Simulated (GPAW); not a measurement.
Two runs for the Cl K edge of atom 2 in KClO3 (R3m). Run A: GPAW, LDA, full core hole (charged cell), 10-atom cell with 5.8 Å between holes, 5×5×5 k points, dipole transitions, Gaussian full width 0.9 eV up to 4 eV, rising linearly to 3.5 eV at 25 eV. Run B differs in one choice.

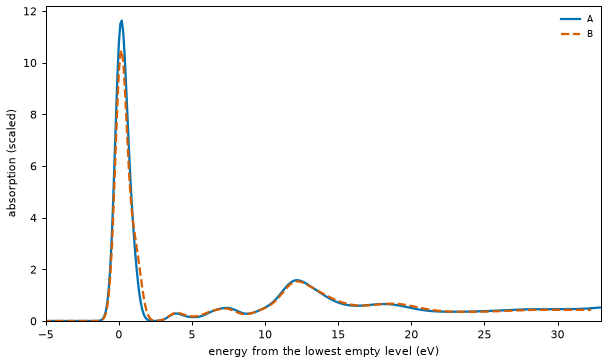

Energy from the lowest empty level; intensity scaled to a mean of 1 over the first 20 eV.

**Question.** What was changed?
a) the plane-wave cutoff
b) the k mesh of the field
c) the volume of the cell
d) the k mesh of the spectrum

(c): run B changes the volume scale from 1 to 0.94. Against the first run the r.m.s. difference is 13 %. The highest intensity below 16 eV goes from 0.2 eV (11.63) to 0.2 eV (10.48). Other settings could leave a like mark; this is the one that was changed.

Measured cost of this study's runs, whether or not they are used above (GPAW, LDA, KClO3, cutoff 500 eV), all on 2 MPI ranks of Arm Neoverse N1, shared host:

| run | atoms | k-mesh | spectrum's k-mesh | empty bands | core hole | runs | wall time |
| --- | --- | --- | --- | --- | --- | --- | --- |
| SCF | 5 | 6×6×6 | – | – | – | 1 | 47 s |
| SCF | 10 | 4×4×4 | – | – | – | 4 | 1.8 to 2.6 min each |
| core-level spectrum | 10 | 4×4×4 | 5×5×5 | 109 | FCH | 1 | 13 min |
| core-level spectrum | 10 | 4×4×4 | 5×5×5 | 99 | FCH | 1 | 14 min |
| core-level spectrum | 10 | 4×4×4 | 5×5×5 | 103 | FCH | 1 | 11 min |
| core-level spectrum | 10 | 4×4×4 | 5×5×5 | 112 | FCH | 1 | 16 min |

[Hosts, paths, dates, database ids (printed as entryN), source tags and the programs' standing remarks are cut or masked in the printed files.]

[Lists of maxima count a maximum above −3 eV only where it reaches 4 % of the highest in the window and stands out from its surroundings by 2 % of it (1.5 % where it reaches 55 %); shoulders and weaker maxima are passed over, and of the rest the first, up to two pre-edge ones and the few strongest are named.]
